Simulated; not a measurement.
**WO2 (model structure): convergence and level of theory in optics**

Settings are changed, step by step, from a base run on WO2 (model structure). The structure is a model built here, which may or may not match a known phase.

Calculated with an electronic-structure code; DFT, PBE, plane-wave PAW, default files, scalar-relativistic, independent-particle optical response without local fields.

In doubt: masses and optical values from hybrid runs of this build are listed as unsure, which bears on optical spectra.

## 1. Starting point

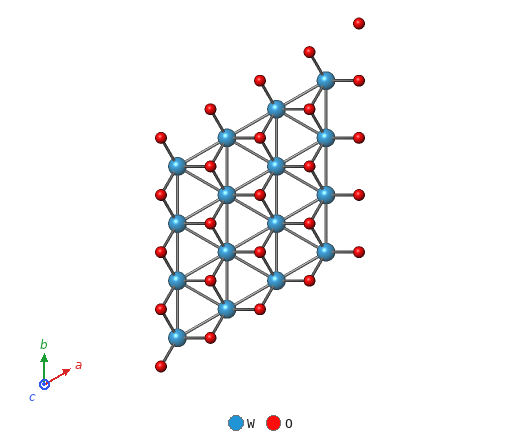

The starting structure, seen from above (tungsten blue, oxygen red). 4×4×1 cells are drawn. Bonds to atoms that aren't drawn are left out. Some periodic images of atoms are drawn too.

The cell holds 3 atoms: 1 W and 2 O. Its edges and angles: a = 2.562 Å, b = 2.562 Å, c = 28.879 Å, α = 90.0°, β = 90.0°, γ = 60.0°. All S replaced by O in a single layer of WS2. Vacuum lies along c. The height across the vacuum is the one that the program set for its solve, not the one typed.

## 2. Relaxation

The structure was built or cut out here, so it is relaxed before any spectrum is computed.

This step: DFT, PBE, plane-wave PAW, default files, scalar-relativistic, relaxation.

Contents of input.yaml:

```yaml
crystal:
  lattice:
    - [2.56205484, 0.0, 0.0]
    - [1.28102742, 2.21880458, 0.0]
    - [0.0, 0.0, 19.130357]
  atoms:
    - { symbol: W, position: [0.33333333, 0.33333333, 0.49920279] }
    - { symbol: O, position: [0.0, 0.0, 0.56637692] }
    - { symbol: O, position: [0.0, 0.0, 0.43362308] }
  periodic: [true, true, false]
kpoints:
  mp_grid: { grid: [12, 12, 1] }
scf:
  occupations: { method: fermi_dirac, width: 0.05 }
hamiltonian:
  xc: pbe
  pseudopotentials: { kind: paw }
output:
  forces: true
  stress: true
relax:
  f_tol: 0.02
  max_steps: 50
  cell: {}
```

Launch:

```console
$ dft run input.yaml --threads 4 --pin off --max-ram 8192MiB --backend cpu --events-out ev --progress --plain --runs-dir out
```

Numbers of over 12 decimals in the logs are rounded to 6 here.

The program printed:

```text
[...]
F+E_penalty+E_count = -11520.52034360 eV   max|allowed force component| = 3.853e-3 eV/Å   (the final SCF, on the basis selected at the relaxed cell)
  cell:  # Å, volume = 200.8804 Å³
    - [2.834069, 0, 0]
    - [1.417035, 2.454376, 0]
    - [0, 0, 28.879257]
  atoms:
    - { symbol: W, position: [0.333333, 0.333333, 0.331037] }
    - { symbol: O, position: [1.2335811476632922e-17, 1.2335811476632917e-17, 0.373828] }
    - { symbol: O, position: [1.2335811476632922e-17, 1.2335811476632917e-17, 0.288245] }
[key lines of the parts left out:]
SCF converged after 9 iterations
Free energy (F): -11520.520344 eV
Fermi energy:    -5.650865 eV
P = ½ c Tr σ = 0.0334 N/m
```

It took 12 s on 4 threads of Intel Xeon Platinum 8375C at 2.90GHz (Ice Lake), shared host; peak memory 0.52 GiB; 44 s of CPU time.

With the open boundary the program solves in a cell lengthened to 28.9 Å along the normal; volumes below are of that cell.

Relaxation path:

| step | energy less that of the first step (eV) | largest force component (eV/Å) | volume (Å³) |
| --- | --- | --- | --- |
| 1 | 0.0000 | 2.5777 | 164.17 |
| 2 | -1.3692 | 0.6047 | 180.68 |
| 3 | -1.7374 | 0.2018 | 194.12 |
| 4 | -1.7555 | 0.0575 | 197.83 |
| 5 | -1.7555 | 0.0111 | 198.31 |
| 6* | -1.8556 | 0.0277 | 198.31 |
| 7 | -1.8601 | 0.0025 | 200.55 |
| 8 | -1.8599 | 0.0033 | 200.88 |
| 9* | -1.8621 | 0.0039 | 200.88 |

Relaxation steps marked * repeat the geometry before them on a plane-wave basis chosen anew for their cell, so energy and pressure can jump there.

Forces are held to the 6 operations that the run works with; a distortion that breaks them can't arise in this run.

| cell as run | before | after | change |
| --- | --- | --- | --- |
| a (Å) | 2.562 | 2.834 | +10.6 % |
| b (Å) | 2.562 | 2.834 | +10.6 % |

The atoms that moved most (Å, along periodic axes as changes of fractional coordinates times the final cell, across vacuum about the mean position):

| atom | dx | dy | dz | length |
| --- | --- | --- | --- | --- |
| O2 | 0.000 | 0.000 | -0.039 | 0.039 |
| O3 | 0.000 | 0.000 | 0.029 | 0.029 |
| W1 | 0.000 | 0.000 | 0.010 | 0.010 |

Final coordinates:

```cif
data_structure
_symmetry_space_group_name_H-M 'P 1'
_symmetry_Int_Tables_number 1
_cell_length_a 2.8341
_cell_length_b 2.8341
_cell_length_c 28.8793
_cell_angle_alpha 90.000
_cell_angle_beta 90.000
_cell_angle_gamma 60.000
_cell_volume 200.88
loop_
_atom_site_label
_atom_site_type_symbol
_atom_site_fract_x
_atom_site_fract_y
_atom_site_fract_z
_atom_site_occupancy
W1 W 0.33333 0.33333 0.33104 1
O2 O 0.00000 0.00000 0.37383 1
O3 O 0.00000 0.00000 0.28825 1
```

The relaxation ends with a largest force component of 0.0039 eV/Å.

## 3. Spectrum

The spectrum is a sum over vertical transitions between filled and empty bands at the fixed density, so many empty bands are needed.

This step: DFT, PBE, plane-wave PAW, default files, scalar-relativistic, independent-particle optical response without local fields.

Contents of input.yaml:

```yaml
crystal:
  lattice:
    - [2.8340694907, 0.0, 0.0]
    - [1.4170347453, 2.454376175, 0.0]
    - [0.0, 0.0, 28.8792567046]
  atoms:
    - { symbol: W, position: [0.3333333333, 0.3333333333, 0.3310367485] }
    - { symbol: O, position: [0.0, 0.0, 0.373828102] }
    - { symbol: O, position: [0.0, 0.0, 0.2882453559] }
  periodic: [true, true, false]
kpoints:
  mp_grid: { grid: [11, 11, 1] }
scf:
  occupations: { method: fixed }
hamiltonian:
  xc: pbe
  pseudopotentials: { kind: paw }
output:
  optics:
    e_range: [0, 10]
    de: 0.05
    sigma: 0.1
    nscf_kmesh: { grid: [21, 21, 1] }
    bands: { spectra_wanted_up_to: 10 }
```

The program printed:

```text
[...]
Crystal: 3 atoms, lattice volume = 200.880 Å³
Basis set: ecut = 420 eV, 3925 PW (Γ)
Bands: 17, of which v1, the nominal top of the filled ones, is band 13 counted from 1 (12 counted from 0)
[...]
k-points: 16 of 121 (time reversal used)
[...]
SCF 1 converged in 10 iterations: F = -11520.520213 eV  dr2 = 6.16e-13
[...]
SCF converged after 10 iterations
Free energy (F): -11520.520213 eV
[...]
Fermi energy:    -6.319960 eV
[...]
(head of the table of spectra)
# eps_inf(xx yy zz) = 2.872457 2.872457 1.691672
# eps_inf_bands = all
# eps_inf_summed_bands(xx yy zz) = 2.809375 2.809375 1.597541
# eps_inf_completed(xx yy zz) = 2.872457 2.872457 1.691672
# k_sum = mesh_cells
# eps2_relative_error = 0.0008
# eps_inf_relative_error = 0.0045
# f_sum_n_eff(xx yy zz) = 14.072787 14.072787 12.346989 of n_electrons = 26.000000
# f_sum_n_eff_momentum_only(xx yy zz) = 12.325256 12.325256 10.721751
# n_bands = 29
# n_bands_set_by = photon_energy
# valid_up_to_ev = 12.521071
# evaluated_top_ev = 91.400000
# all_electron_strengths = true
# band_completion = completed
# lanczos_steps = 11
# wanted_up_to_ev = 10.000000
# change_inside_cells = 0.0019 (estimated)
```

Run time: 18 s. Hardware: 4 threads; peak memory 0.97 GiB.

Read-outs, printed or worked out from the files:

```
static polarisability along x                         : 4.303 Å
onset (0.5 % absorbance, or the direct gap if higher) : 1.902 eV
strongest absorbance peak                             : 8.915 eV
peak absorbance                                       : 25.15 %
least direct gap on the mesh                          : 1.902 eV
bands summed                                          : 29
spectra valid up to                                   : 12.52 eV
program's estimate of the k-sum error in Im epsilon   : 0.08 %
electrons in the f-sum                                : 14.07
```

The absorbance of the free sheet, E ∥ x or y has structure finer than the step of the table below, so its rows give means over 0.5 eV, whole bins alone (the curve runs from 0 to 10 eV). Peaks (eV: height): 4.70: 22.2, 5.15: 10.9, 5.95: 11.6, 7.70: 19.9, 8.90: 25.1.

The absorbance of the free sheet, E ∥ x or y by photon energy; means over each step:

| photon energy (eV) | absorbance of the free sheet, E ∥ x or y (%) |
| --- | --- |
| 1.0 | 0 |
| 1.5 | 0.00500 |
| 2.0 | 3.29 |
| 2.5 | 4.09 |
| 3.0 | 6.67 |
| 3.5 | 9.14 |
| 4.0 | 11.1 |
| 4.5 | 17.4 |
| 5.0 | 10.1 |
| 5.5 | 5.89 |
| 6.0 | 8.72 |
| 6.5 | 4.09 |
| 7.0 | 7.38 |
| 7.5 | 16.5 |
| 8.0 | 16.9 |
| 8.5 | 18.3 |
| 9.0 | 20.6 |
| 9.5 | 13.4 |

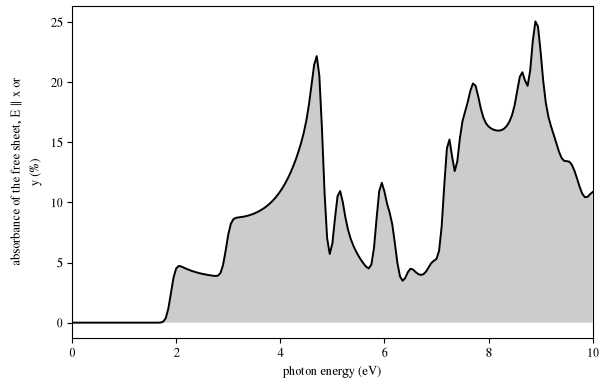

Absorbance of the free sheet, E ∥ x or y against photon energy.

## 4. PBE on a coarse mesh, 9×9×1

To tell the functional's effect from that of the sum over k, the base functional is repeated as a sum at the points of a coarse mesh.

input.yaml, the sections that differ from step 3:

```yaml
kpoints:
  mp_grid: { grid: [6, 6, 1] }
scf:
  occupations: { method: fixed }
  n_extra_bands: 16
output:
  optics:
    e_range: [0, 10]
    de: 0.05
    sigma: 0.15
    nscf_kmesh: { grid: [9, 9, 1] }
    kdotp_interpolation: "off"
    bands: scf
# crystal, hamiltonian: as in step 3
```

The program printed:

```text
[...]
Crystal: 3 atoms, lattice volume = 200.880 Å³
Basis set: ecut = 420 eV, 3925 PW (Γ)
Bands: 29, of which v1, the nominal top of the filled ones, is band 13 counted from 1 (12 counted from 0)
[...]
k-points: 7 of 36 (time reversal used)
[...]
SCF 1 converged in 9 iterations: F = -11520.520180 eV  dr2 = 6.23e-12
[...]
SCF converged after 9 iterations
Free energy (F): -11520.520180 eV
[...]
Fermi energy:    -6.321297 eV
[...]
(head of the table of spectra)
# eps_inf(xx yy zz) = 2.809002 2.809002 1.597588
# eps_inf_bands = summed_by_request
# eps_inf_summed_bands(xx yy zz) = 2.809002 2.809002 1.597588
# k_sum = mesh_points (output.optics.kdotp_interpolation: off)
# eps_inf_relative_error = 0.0390
# f_sum_n_eff(xx yy zz) = 14.049254 14.049254 12.343178 of n_electrons = 26.000000
# f_sum_n_eff_momentum_only(xx yy zz) = 12.305715 12.305715 10.721721
# n_bands = 29
# valid_up_to_ev = 12.371758
# evaluated_top_ev = 91.400000
# all_electron_strengths = true
```

The job ended after 3.4 s (4 threads; peak memory 0.49 GiB).

Read-outs, printed or worked out from the files:

| Quantity | Value |
| --- | --- |
| static polarisability along x | 4.157 Å |
| least direct gap on the mesh | 1.903 eV |
| spectra valid up to | 12.37 eV |
| electrons in the f-sum | 14.05 |

The sum runs over mesh points 0.28 Å⁻¹ apart with no interpolation, so peaks are partly noise of the mesh and static values carry its error.

The absorbance of the free sheet has structure finer than the step of the table below, so its rows give means over 0.5 eV, whole bins alone (the curve runs from 0 to 10 eV). Peaks (eV: height): base run 4.70: 22.2, 5.15: 10.9, 5.95: 11.6, 7.70: 19.9, 8.90: 25.1; PBE on a coarse mesh, 9×9×1 2.45: 9.30, 3.85: 19.9, 4.35: 15.2, 4.70: 23.3, 5.60: 10.8, 8.05: 21.2, 9.00: 23.0.

The runs together. The absorbance of the free sheet by photon energy; means over each step:

| photon energy (eV) | base run (%) | PBE on a coarse mesh, 9×9×1 (%) |
| --- | --- | --- |
| 1.0 | 0 | 0 |
| 1.5 | 0.00500 | 0.115 |
| 2.0 | 3.29 | 1.89 |
| 2.5 | 4.09 | 6.31 |
| 3.0 | 6.67 | 5.58 |
| 3.5 | 9.14 | 7.68 |
| 4.0 | 11.1 | 12.1 |
| 4.5 | 17.4 | 16.1 |
| 5.0 | 10.1 | 11.3 |
| 5.5 | 5.89 | 6.26 |
| 6.0 | 8.72 | 7.94 |
| 6.5 | 4.09 | 3.80 |
| 7.0 | 7.38 | 8.38 |
| 7.5 | 16.5 | 15.3 |
| 8.0 | 16.9 | 18.3 |
| 8.5 | 18.3 | 16.9 |
| 9.0 | 20.6 | 21.3 |
| 9.5 | 13.4 | 13.0 |

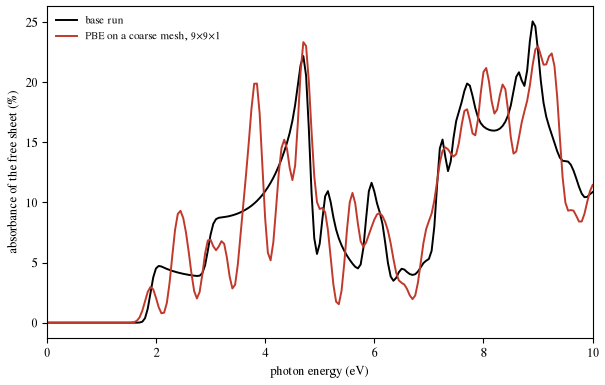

Absorbance of the free sheet against photon energy.

The static polarisability goes from 4.30 to 4.16 Å and the least direct gap stays at 1.90 eV, in 19 % of the base run's time. The lines are 0.15 eV wide here and 0.1 eV there, which moves peaks by itself.

## 5. Hybrid HSE06

With a share of exact exchange the empty bands move up; the electron-hole attraction is still left out at this level.

This step: DFT, HSE06, plane-wave PAW, default files, scalar-relativistic, independent-particle optical response without local fields.

Changes to input.yaml since step 4:

```diff
@@ -16,3 +16,3 @@
 hamiltonian:
-  xc: pbe
+  xc: hse06
   pseudopotentials: { kind: paw }
@@ -24,3 +24,2 @@
     nscf_kmesh: { grid: [9, 9, 1] }
-    kdotp_interpolation: "off"
     bands: scf
```

The program printed:

```text
[...]
Crystal: 3 atoms, lattice volume = 200.880 Å³
Basis set: ecut = 420 eV, 3925 PW (Γ)
Bands: 29, of which v1, the nominal top of the filled ones, is band 13 counted from 1 (12 counted from 0)
[...]
k-points: 7 of 36 (time reversal used)
[...]
SCF 4 converged in 5 iterations: F = -11520.760163 eV  dr2 = 1.56e-12
[...]
Free energy (F): -11520.760163 eV
[...]
Fermi energy:    -7.001789 eV
[...]
(head of the table of spectra)
# eps_inf(xx yy zz) = 2.365469 2.365469 1.469952
# eps_inf_bands = summed_by_request
# eps_inf_summed_bands(xx yy zz) = 2.365469 2.365469 1.469952
# k_sum = mesh_points (a hybrid's exchange is known at the k-points alone)
# f_sum_n_eff(xx yy zz) = 15.482337 15.482337 13.371484 of n_electrons = 26.000000
# f_sum_n_eff_momentum_only(xx yy zz) = 10.816828 10.816828 9.386804
# n_bands = 29
# valid_up_to_ev = 9.065766
# loss_band_truncation_warned_of = loss_summed_bands_zz
# evaluated_top_ev = 96.300000
# all_electron_strengths = true
```

Run time: 16 min. Hardware: 4 threads; peak memory 2.2 GiB.

This step gave:

```
static polarisability along x : 3.138 Å
least direct gap on the mesh  : 2.667 eV
spectra valid up to           : 9.066 eV
electrons in the f-sum        : 15.48
```

The sum runs over mesh points 0.28 Å⁻¹ apart with no interpolation, so peaks are partly noise of the mesh and static values carry its error.

The runs together. Table of absorbance of the free sheet by photon energy; read off at these points:

| photon energy (eV) | yardstick (%) | hybrid HSE06 (%) |
| --- | --- | --- |
| 1.50 | 0.00179 | 0 |
| 2.00 | 2.08 | 0 |
| 2.50 | 8.70 | 0.962 |
| 3.00 | 6.91 | 1.22 |
| 3.50 | 4.85 | 6.16 |
| 3.85 | 19.9 | 2.49 |
| 4.00 | 8.71 | 3.08 |
| 4.50 | 11.9 | 13.6 |
| 4.65 | 20.9 | 26.4 |
| 4.70 | 23.3 | 24.7 |
| 5.00 | 9.45 | 3.48 |
| 5.50 | 7.76 | 13.5 |
| 5.75 | 6.76 | 24.5 |
| 6.00 | 8.57 | 11.0 |
| 6.50 | 3.31 | 1.60 |
| 7.00 | 8.45 | 2.58 |
| 7.50 | 14.0 | 5.55 |
| 8.00 | 20.9 | 6.49 |
| 8.35 | 19.8 | 3.01 |
| 8.50 | 15.4 | 4.30 |
| 9.00 | 23.0 | 14.0 |
| 9.50 | 10.00 | - |
| 10.00 | 11.5 | - |

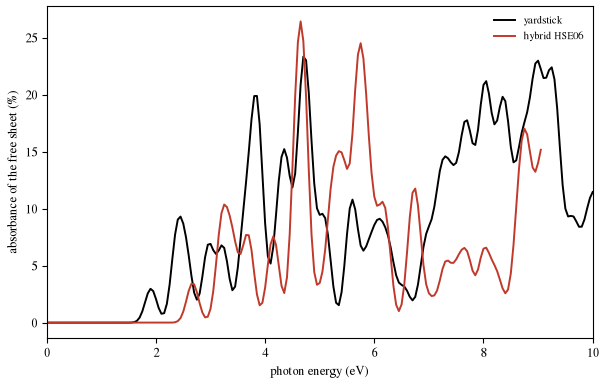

Absorbance of the free sheet against photon energy.

Against “PBE on a coarse mesh, 9×9×1”: The static polarisability goes from 4.16 to 3.14 Å and the least direct gap goes from 1.90 to 2.67 eV, at 271 times that run's time.

## 6. Spin-orbit coupling

Spin-orbit coupling splits p, d and f bands, most on heavy atoms, and doubles the states to solve for.

This step: DFT, PBE, plane-wave PAW, default files, with spin-orbit coupling, independent-particle optical response without local fields.

Changes to input.yaml since step 5:

```diff
@@ -11,9 +11,11 @@
 kpoints:
-  mp_grid: { grid: [6, 6, 1] }
+  mp_grid: { grid: [11, 11, 1] }
 scf:
   occupations: { method: fixed }
-  n_extra_bands: 16
 hamiltonian:
-  xc: hse06
-  pseudopotentials: { kind: paw }
+  xc: pbe
+  pseudopotentials: { kind: paw_fr }
+magnetization:
+  noncollinear: true
+  spin_orbit: true
 output:
@@ -22,4 +24,4 @@
     de: 0.05
-    sigma: 0.15
-    nscf_kmesh: { grid: [9, 9, 1] }
-    bands: scf
+    sigma: 0.1
+    nscf_kmesh: { grid: [21, 21, 1] }
+    bands: { spectra_wanted_up_to: 10 }
```

The program printed:

```text
[...]
Crystal: 3 atoms, lattice volume = 200.880 Å³
Basis set: ecut = 420 eV, 3925 PW (Γ)
Bands: 34, of which v1, the nominal top of the filled ones, is band 26 counted from 1 (25 counted from 0)
[...]
k-points: 16 of 121 (time reversal used)
[...]
SCF 1 converged in 11 iterations: F = -11545.119184 eV  dr2 = 9.56e-12
[...]
SCF converged after 11 iterations
Magnetization: |M| = 0.0000 μB,  M = (+0.0000, +0.0000, +0.0000) μB
[...]
Free energy (F): -11545.119184 eV
[...]
Fermi energy:    -6.330770 eV
[...]
(head of the table of spectra)
# eps_inf(xx yy zz) = 2.883668 2.883668 1.691561
# eps_inf_bands = all
# eps_inf_summed_bands(xx yy zz) = 2.818408 2.818408 1.594254
# eps_inf_completed(xx yy zz) = 2.883668 2.883668 1.691561
# k_sum = mesh_cells
# eps2_relative_error = 0.0008
# eps_inf_relative_error = 0.0044
# f_sum_n_eff(xx yy zz) = 13.918634 13.918634 12.159966 of n_electrons = 26.000000
# f_sum_n_eff_momentum_only(xx yy zz) = 12.254049 12.254049 10.645093
# n_bands = 57
# n_bands_set_by = photon_energy
# valid_up_to_ev = 12.518722
# evaluated_top_ev = 91.100000
# all_electron_strengths = true
# band_completion = completed
# lanczos_steps = 11
# wanted_up_to_ev = 10.000000
# change_inside_cells = 0.0013 (estimated)
```

Wall time 93 s (4 threads); peak memory 2 GiB.

Numbers from this step:

| Quantity | Value |
| --- | --- |
| static polarisability along x | 4.329 Å |
| onset (0.5 % absorbance, or the direct gap if higher) | 1.694 eV |
| strongest absorbance peak | 8.739 eV |
| peak absorbance | 21.56 % |
| least direct gap on the mesh | 1.694 eV |
| bands summed | 57 |
| spectra valid up to | 12.52 eV |
| electrons in the f-sum | 13.92 |

The absorbance of the free sheet has structure finer than the step of the table below, so its rows give means over 0.5 eV, whole bins alone (the curve runs from 0 to 10 eV). Peaks (eV: height): base run 4.70: 22.2, 5.15: 10.9, 5.95: 11.6, 7.70: 19.9, 8.90: 25.1; spin-orbit coupling 4.45: 20.1, 5.05: 12.3, 6.10: 8.06, 7.10: 12.9, 7.55: 18.7, 8.75: 21.5, 9.15: 20.4.

The runs together. The absorbance of the free sheet by photon energy; means over each step:

| photon energy (eV) | base run (%) | spin-orbit coupling (%) |
| --- | --- | --- |
| 1.0 | 0 | 0 |
| 1.5 | 0.00500 | 0.343 |
| 2.0 | 3.29 | 2.93 |
| 2.5 | 4.09 | 4.31 |
| 3.0 | 6.67 | 6.69 |
| 3.5 | 9.14 | 9.20 |
| 4.0 | 11.1 | 11.7 |
| 4.5 | 17.4 | 16.0 |
| 5.0 | 10.1 | 8.96 |
| 5.5 | 5.89 | 8.16 |
| 6.0 | 8.72 | 6.50 |
| 6.5 | 4.09 | 5.40 |
| 7.0 | 7.38 | 9.21 |
| 7.5 | 16.5 | 15.3 |
| 8.0 | 16.9 | 16.3 |
| 8.5 | 18.3 | 17.9 |
| 9.0 | 20.6 | 19.3 |
| 9.5 | 13.4 | 15.0 |

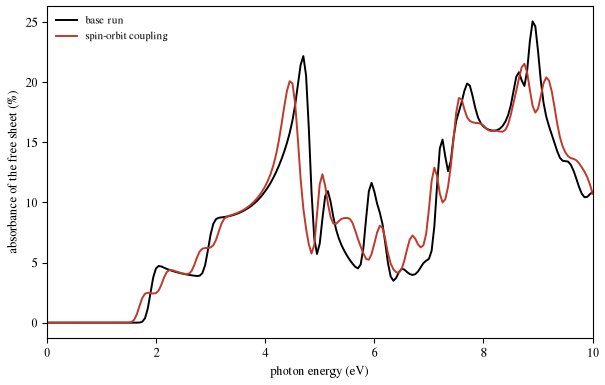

Absorbance of the free sheet, plotted against photon energy.

The static polarisability goes from 4.30 to 4.33 Å, the least direct gap goes from 1.90 to 1.69 eV, the onset goes from 1.90 to 1.69 eV and the strongest peak goes from 8.91 to 8.74 eV, at 5.1 times the base run's time.

(Part 1 of 2 ends here.)

[Logs are printed without paths, hosts, clocks, repeated set-up lines and the standing remarks that a program may print on its own settings, such as how far it seeks lower states.]

[Hosts, paths, dates, database ids (printed as entryN), source tags and the programs' standing remarks are cut or masked in the printed files.]
